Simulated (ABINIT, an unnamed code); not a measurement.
# PbBrCl (P4/nmm): G0W0 with ABINIT, start to end

Aim: the G0W0 gap of PbBrCl (P4/nmm) on LDA, step by step.

Calculated with ABINIT 10.8.3; LDA and many-body steps on it, plane waves.

**1. Starting point**

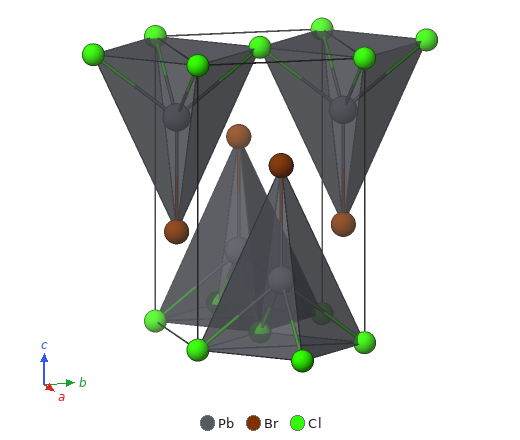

The cell as given, slightly off an axis (lead dark grey, bromine brown, chlorine green). Some periodic images of atoms are drawn too.

The cell and positions are those that the Materials Project relaxed with its own functionals (PBE, PBE+U or r2SCAN), kept fixed. Spin-orbit coupling is left out unless a step names it.

**2. Ground state**

This step: ABINIT 10.8.3; DFT, LDA, plane waves, norm-conserving pseudopotentials.

The ground-state density comes first.

run.abi

```
acell 3*1.0 Angstrom
rprim 
  4.703055000000 0.000000000000 0.000000000000
  0.000000000000 4.703055000000 0.000000000000
  0.000000000000 0.000000000000 7.902407000000
ntypat 3
znucl 82 35 17
natom 6
typat 1 1 2 2 3 3
xred 
  0.500000000000 0.000000000000 0.766938000000
  0.000000000000 0.500000000000 0.233062000000
  0.000000000000 0.500000000000 0.635174000000
  0.500000000000 0.000000000000 0.364826000000
  0.000000000000 0.000000000000 0.000000000000
  0.500000000000 0.500000000000 0.000000000000
pp_dirpath "pseudos"
pseudos "Pb.upf, Br.upf, Cl.upf"
ecut 34
ngkpt 4 4 4
nshiftk 1
shiftk 0 0 0
kptopt 1
chksymbreak 0
nband 53
occopt 1
tolvrs 1e-10
nstep 60
prtwf 0
optforces 0
optstress 0
indata_prefix "in"
outdata_prefix "out"
tmpdata_prefix "tmp"
```

Run with:

```
$ OMP_NUM_THREADS=1 mpirun -n 4 abinit run.abi > log
```

Numbers of over 12 decimals in the logs are rounded to 6 here.

Log:

```text
.Version 10.8.3 of ABINIT. v10.8.2 released Aug 2026.

 Symmetries : space group P4/n m m (#129); Bravais tP (primitive tetrag.)
================================================================================
 Values of the parameters that define the memory need of the present run
     intxc =       0    ionmov =       0      iscf =       7    lmnmax =       6
     lnmax =       6     mgfft =      80  mpssoang =       3    mqgrid =    3920
     natom =       6  nloc_mem =       1    nspden =       1   nspinor =       1
    nsppol =       1      nsym =      16    n1xccc =    2501    ntypat =       3
    occopt =       1   xclevel =       1
-    mband =          53        mffmem =           1         mkmem =           5
       mpw =       11204          nfft =      184320          nkpt =          18
================================================================================
  Rough estimation (10% accuracy) of disk space for files :
================================================================================

--------------------------------------------------------------------------------
------------- Echo of variables that govern the present computation ------------
--------------------------------------------------------------------------------
 -outvars: echo values of preprocessed input variables --------
            acell      1.8897261259E+00  1.8897261259E+00  1.8897261259E+00 Bohr

      chksymbreak           0
             ecut      3.40000000E+01 Hartree
-          fftalg         312

              ixc       -1012
              kpt      0.00000000E+00  0.00000000E+00  0.00000000E+00
                       2.50000000E-01  0.00000000E+00  0.00000000E+00
                       5.00000000E-01  0.00000000E+00  0.00000000E+00
                       2.50000000E-01  2.50000000E-01  0.00000000E+00
                       5.00000000E-01  2.50000000E-01  0.00000000E+00
                       5.00000000E-01  5.00000000E-01  0.00000000E+00
                       0.00000000E+00  0.00000000E+00  2.50000000E-01
                       2.50000000E-01  0.00000000E+00  2.50000000E-01
                       5.00000000E-01  0.00000000E+00  2.50000000E-01
   [... 7 further rows ...]
                       5.00000000E-01  2.50000000E-01  5.00000000E-01
                       5.00000000E-01  5.00000000E-01  5.00000000E-01
         kptrlatt        4    0    0      0    4    0      0    0    4
          kptrlen      3.55499436E+01
P           mkmem           5
            natom           6
            nband          53
            ngfft          48      48      80
             nkpt          18
            nstep          60
             nsym          16
           ntypat           3
              occ      2.000000  2.000000  2.000000  2.000000  2.000000  2.000000
                       2.000000  2.000000  2.000000  2.000000  2.000000  2.000000
                       2.000000  2.000000  2.000000  2.000000  2.000000  2.000000
                       2.000000  2.000000  2.000000  2.000000  2.000000  2.000000
                       2.000000  2.000000  2.000000  2.000000  2.000000  2.000000
                       2.000000  2.000000  2.000000  2.000000  2.000000  2.000000
                       2.000000  2.000000  2.000000  2.000000  2.000000  2.000000
                       2.000000  2.000000  2.000000  2.000000  0.000000  0.000000
                       0.000000  0.000000  0.000000  0.000000  0.000000
        optforces           0
        optstress           0
            prtwf           0
            rprim      4.7030550000E+00  0.0000000000E+00  0.0000000000E+00
[...]
spgroup         129

           tolvrs      1.00000000E-10

             xred      5.0000000000E-01  0.0000000000E+00  7.6693800000E-01
[...]
znucl       82.00000   35.00000   17.00000

================================================================================

 chkinp: Checking input parameters for consistency.

================================================================================
== DATASET  1 ==================================================================
-   mpi_nproc: 4, omp_nthreads: 1 (-1 if OMP is not activated)

--- !DatasetInfo
iteration_state: {dtset: 1, }
dimensions: {natom: 6, nkpt: 18, mband: 53, nsppol: 1, nspinor: 1, nspden: 1, mpw: 11204, }
cutoff_energies: {ecut:  34.0, pawecutdg:  -1.0, }
electrons: {nelect:   9.20000000E+01, charge:   0.00000000E+00, occopt:   1.00000000E+00, tsmear:   1.00000000E-02, }

 Real(R)+Recip(G) space primitive vectors, cartesian coordinates (Bohr,Bohr^-1):
 R(1)=  8.8874859  0.0000000  0.0000000  G(1)=  0.1125178  0.0000000  0.0000000
 R(2)=  0.0000000  8.8874859  0.0000000  G(2)=  0.0000000  0.1125178  0.0000000
 R(3)=  0.0000000  0.0000000 14.9333850  G(3)=  0.0000000  0.0000000  0.0669641
 Unit cell volume ucvol=  1.1795493E+03 bohr^3
 Angles (23,13,12)=  9.00000000E+01  9.00000000E+01  9.00000000E+01 degrees

 getcut: wavevector=  0.0000  0.0000  0.0000  ngfft=  48  48  80
         ecut(hartree)=     34.000   => boxcut(ratio)=   2.04093

--- Pseudopotential description ------------------------------------------------
- Pb Generated using ONCVPSP code by D. R. Hamann
- 82.00000  22.00000  180309                  znucl, zion, pspdat
12 -1012 2 -1 1638                            pspcod,pspxc,lmax,lloc,mmax
[...]
12 -1012 2 -1 1084                            pspcod,pspxc,lmax,lloc,mmax
     nproj     2     2     2
  pspatm : epsatm=   31.36108882
         --- l  ekb(1:nproj) -->
[...]
pspatm: atomic psp has been read  and splines computed

- Cl Generated using ONCVPSP code by D. R. Hamann
- 17.00000   7.00000  180309                  znucl, zion, pspdat
12 -1012 2 -1 1016                            pspcod,pspxc,lmax,lloc,mmax
     nproj     2     2     2
  pspatm : epsatm=    8.88507506
         --- l  ekb(1:nproj) -->
[...]
pspatm: atomic psp has been read  and splines computed

   1.24302950E+04                                ecore*ucvol(ha*bohr**3)
--------------------------------------------------------------------------------

_setup2: Arith. and geom. avg. npw (full set) are   11174.703   11174.685

================================================================================

--- !BeginCycle
iteration_state: {dtset: 1, }
solver: {iscf: 7, nstep: 60, nline: 4, wfoptalg: 0, }
tolerances: {tolvrs: 1.00E-10, }

     iter   Etot(hartree)      deltaE(h)  residm     vres2
 ETOT  1  -731.04088829823    -7.310E+02 1.042E+00 4.514E+02
 ETOT  2  -732.31564010262    -1.275E+00 2.577E-02 3.410E+01
 ETOT  3  -732.32326349709    -7.623E-03 1.286E-03 7.309E+00
 ETOT  4  -732.32383449765    -5.710E-04 8.904E-04 2.127E-01
 ETOT  5  -732.32384631270    -1.182E-05 2.916E-04 1.344E-01
 ETOT  6  -732.32385177706    -5.464E-06 3.970E-04 7.233E-03
 ETOT  7  -732.32385197078    -1.937E-07 1.281E-04 1.563E-03
 ETOT  8  -732.32385201362    -4.284E-08 1.727E-04 1.347E-04
 ETOT  9  -732.32385201948    -5.859E-09 5.093E-05 7.738E-06
 ETOT 10  -732.32385202041    -9.314E-10 6.883E-05 2.536E-07
 ETOT 11  -732.32385202039     2.092E-11 1.933E-05 2.471E-09
 ETOT 12  -732.32385202042    -2.831E-11 2.646E-05 5.154E-10
 ETOT 13  -732.32385202038     3.172E-11 7.237E-06 3.131E-11

 At SCF step   13       vres2   =  3.13E-11 < tolvrs=  1.00E-10 =>converged.

--- !ResultsGS
iteration_state: {dtset: 1, }
comment   : Summary of ground state results
lattice_vectors:
- [  8.8874859,   0.0000000,   0.0000000, ]
- [  0.0000000,   8.8874859,   0.0000000, ]
- [  0.0000000,   0.0000000,  14.9333850, ]
lattice_lengths: [   8.88749,    8.88749,   14.93338, ]
lattice_angles: [ 90.000,  90.000,  90.000, ] # degrees, (23, 13, 12)
lattice_volume:   1.1795493E+03
convergence: {deltae:  3.172E-11, res2:  3.131E-11, residm:  7.237E-06, diffor:  0.000E+00, }
etotal    :  -7.32323852E+02
entropy   :   0.00000000E+00
fermie    :   9.48618493E-02
cartesian_stress_tensor: null
pressure_GPa: null
xred      :
- [  5.0000E-01,   0.0000E+00,   7.6694E-01, Pb]
- [  0.0000E+00,   5.0000E-01,   2.3306E-01, Pb]
- [  0.0000E+00,   5.0000E-01,   6.3517E-01, Br]
- [  5.0000E-01,   0.0000E+00,   3.6483E-01, Br]
- [  0.0000E+00,   0.0000E+00,   0.0000E+00, Cl]
- [  5.0000E-01,   5.0000E-01,   0.0000E+00, Cl]
cartesian_forces: null
force_length_stats: {min: null, max: null, mean: null, }

 Integrated electronic density in atomic spheres:
 ------------------------------------------------
 Atom  Sphere_radius  Integrated_density
[...]
================================================================================

 ----iterations are completed or convergence reached----

 Mean square residual over all n,k,spin=   95.533E-10; max=  72.375E-07
 reduced coordinates (array xred) for    6 atoms
[...]
0.000000000000      0.500000000000      0.233062000000
       0.000000000000      0.500000000000      0.635174000000
       0.500000000000      0.000000000000      0.364826000000
       0.000000000000      0.000000000000      0.000000000000
       0.500000000000      0.500000000000      0.000000000000
 rms dE/dt=  0.0000E+00; max dE/dt=  0.0000E+00; dE/dt below (all hartree)
    1       0.000000000000      0.000000000000      0.000000000000
    2       0.000000000000      0.000000000000      0.000000000000
    3       0.000000000000      0.000000000000      0.000000000000
    4       0.000000000000      0.000000000000      0.000000000000
    5       0.000000000000      0.000000000000      0.000000000000
    6       0.000000000000      0.000000000000      0.000000000000

 cartesian coordinates (angstrom) at end:
    1      2.351527     0.000000     6.060656
    2      0.000000     2.351527     1.841751
    3      0.000000     2.351527     5.019403
    4      2.351527     0.000000     2.883004
    5      0.000000     0.000000     0.000000
    6      2.351527     2.351527     0.000000
 length scales=  1.889726125908  1.889726125908  1.889726125908 bohr
              =  1.000000000000  1.000000000000  1.000000000000 angstroms
 prteigrs : about to open file out_EIG
 Fermi (or HOMO) energy (hartree) =   0.09486   Average Vxc (hartree)=  -0.36084
 Eigenvalues (hartree) for nkpt=  18  k points:
 kpt#   1, nband= 53, wtk=  0.01563, kpt=  0.0000  0.0000  0.0000 (reduced coord)
  -5.00351   -5.00349   -2.85548   -2.85548   -2.85548   -2.85548   -2.85450   -2.85450
  -2.07337   -2.07336   -2.07336   -2.07335   -2.07303   -2.07303   -2.07303   -2.07303
  -2.07293   -2.07292   -0.48157   -0.47978   -0.47878   -0.47869   -0.47856   -0.47856
  -0.47854   -0.47814   -0.47814   -0.47804   -0.42316   -0.38025   -0.37872   -0.36880
  -0.17105   -0.11977   -0.01848   -0.01848    0.03988    0.04226    0.04552    0.05556
   0.05556    0.06782    0.06782    0.07526    0.07526    0.07583    0.23558    0.23901
   0.23901    0.24392    0.29346    0.29346    0.32653
 prteigrs : prtvol=0 or 1, do not print more k-points.

--- !EnergyTerms
iteration_state     : {dtset: 1, }
comment             : Components of total free energy in Hartree
kinetic             :  2.87070944374613E+02
hartree             :  2.17312052339849E+02
xc                  : -1.29641757861515E+02
Ewald energy        : -3.78547573397681E+02
psp_core            :  1.05381730075737E+01
local_psp           : -6.62065793569466E+02
non_local_psp       : -7.69898969137566E+01
total_energy        : -7.32323852020384E+02
total_energy_eV     : -1.99275471944713E+04
band_energy         : -1.07936253257477E+02

== END DATASET(S) ==============================================================
================================================================================

 -outvars: echo values of variables after computation  --------
           etotal     -7.3232385202E+02
            nband          53
             nkpt          18
          spgroup         129
 [... the other variables as echoed above ...]

 Calculation completed.
```

Run time: 4.1 min. Hardware: 4 MPI ranks of Intel Xeon Platinum 8259CL at 2.50GHz (Skylake/Cascade Lake), shared host; peak memory 0.61 GiB.

This step gave:

* total energy: -19927.5472 eV
* gap: 2.947 eV
* k of the valence top: 0, 0, 0.5
* k of the conduction bottom: 0.25, 0.25, 0.5
* least direct gap: 3.085 eV

The gap is indirect, with the least direct gap 0.14 eV higher.

[end of part 1 of 3]

[Paths, hosts, dates, memory and timing lines, banners, echoed tables and standing remarks are left out of the program output.]

[Logs are printed without paths, hosts, clocks, repeated set-up lines and the standing remarks that a program may print on its own settings, such as how far it seeks lower states.]

[Runs of the session that timed out or met a known fault of the program may be left out.]

[Hosts, paths, dates, database ids (printed as entryN), source tags and the programs' standing remarks are cut or masked in the printed files.]

[G0W0 gaps are taken among the corrected bands and points alone; a level outside them can change the order at an edge.]

[Where the unnamed code stands beside ABINIT at settings called matched, ABINIT's density can come from a denser mesh and the files from another edition; pairs whose starting gaps differed by over 0.03 eV were left out, so agreement reads better than it is.]
